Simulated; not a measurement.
# Run report: C₂Nb₂ (charge −1), single-point calculation

The run: single-point calculation of C₂Nb₂, charge −1, multiplicity 2. Method and program: UKS PBE0-D4/def2-TZVPD.

The geometry comes from this level: PBE-D4/def2-TZVP.

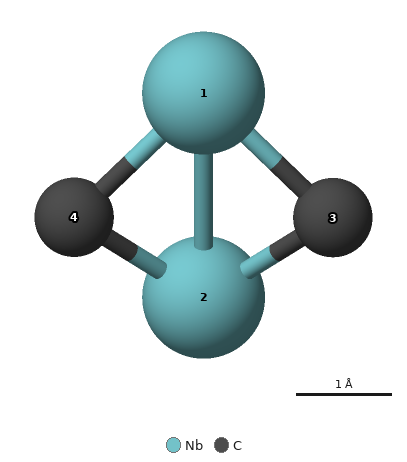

*The structure (ball-and-stick view, seen at a tilt; atoms are numbered from 1 in the order of the input). Sticks mark near contacts.*

Bond lengths as drawn: C–Nb 1.91 Å and Nb–Nb 2.52 Å.

Summary:

| quantity | value |
| --- | --- |
| outcome | converged |
| total energy | −5168.5184 eV |
| mean-field energy | −5168.3571 eV |
| dispersion energy | −0.1613 eV |
| ⟨S²⟩ | 0.818 |
| SCF solution under orbital rotations | stable |
| HOMO (either spin) | 0.04 eV |
| LUMO (either spin) | 1.77 eV |
| hardware | 4 threads of Arm Neoverse V1, 23 GiB of memory available, shared host |
| wall time | 8.5 s (CPU time 32 s) |
| peak memory | 0.59 GiB |

Remarks:

The highest filled orbital lies above zero: either the extra electron isn't bound at this level, or the self-interaction error of the functional lifts the level.

The input:
```yaml
crystal:
  periodic: [false, false, false]
  atoms:
    - {symbol: Nb, position_ang: [-1.202303, -0.168303, -0.404894]}
    - {symbol: Nb, position_ang: [1.206584, -0.274704, 0.327796]}
    - {symbol: C, position_ang: [0.397724, 0.448909, -1.242940]}
    - {symbol: C, position_ang: [-0.401995, -0.005902, 1.320037]}
basis:
  gaussian: {orbitals: def2-TZVPD, initial_orbitals: start.molden}
total_charge: -1
magnetization: {spin_polarized: true, initial_magnetization: 1}
hamiltonian: {xc: pbe0, dispersion: d4}
scf: {omitted_lower_state_checks: [starts]}
output: {orbitals: {seedname: orbitals}}
```

Launched with:
```bash
dft run in.yaml --threads 4 --pin off --events-out ev --progress --plain --max-ram 3916MiB
```

Log:
```
Functional definition: PBE0
  name "PBE0"
  cite "Adamo & Barone, J. Chem. Phys. 110, 6158 (1999) doi:10.1063/1.478522"
  cite "Perdew, Burke & Ernzerhof, Phys. Rev. Lett. 77, 3865 (1996) doi:10.1103/PhysRevLett.77.3865"
  parent pbe
  parameter a = 0.25
  parameter kappa = 0.804
  parameter beta = 0.06672455060314922
  exchange = (1 - a)*pbe_x(kappa = kappa, mu = beta*pi^2/3) + a*exact_x
  correlation = pbe_c(beta = beta)
these checks for a lower state are left out or cut short: starts
1090 factors; their error is unknown
mean field evaluation 1: about -5167.1220 eV, gradient 4.9e1 eV
mean field evaluation 2: about -5168.2958 eV, gradient 1.2e0 eV
mean field evaluation 4: about -5168.3570 eV, gradient 1.3e-1 eV
mean field evaluation 8: about -5168.3570 eV, gradient 2.1e-5 eV
mean field -5168.35703450 eV, -189.9336177798 hartree, gradient 4.5e-6 eV, S^2 0.818498; 0 other end points of the search recorded, 0 dependent functions left out
reference -5168.35706169 eV, -189.9336187788 hartree; 20, 19 occupied and 134, 135 virtual orbitals, 1090 factors
Total energy: -5168.51837624 eV, -189.9395469792 hartree
Checks for a lower state left out: starts
```

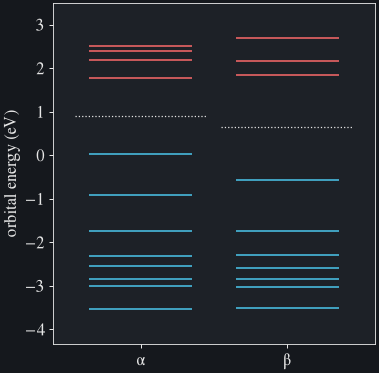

*Orbital energies near the frontier for α and β spins; the dotted line parts filled from empty levels, and levels within 0.02 eV of each other stand side by side.*

α: highest filled 0.04 eV, lowest empty 1.77 eV, 1.73 eV apart; β: highest filled −0.57 eV, lowest empty 1.84 eV, 2.41 eV apart.
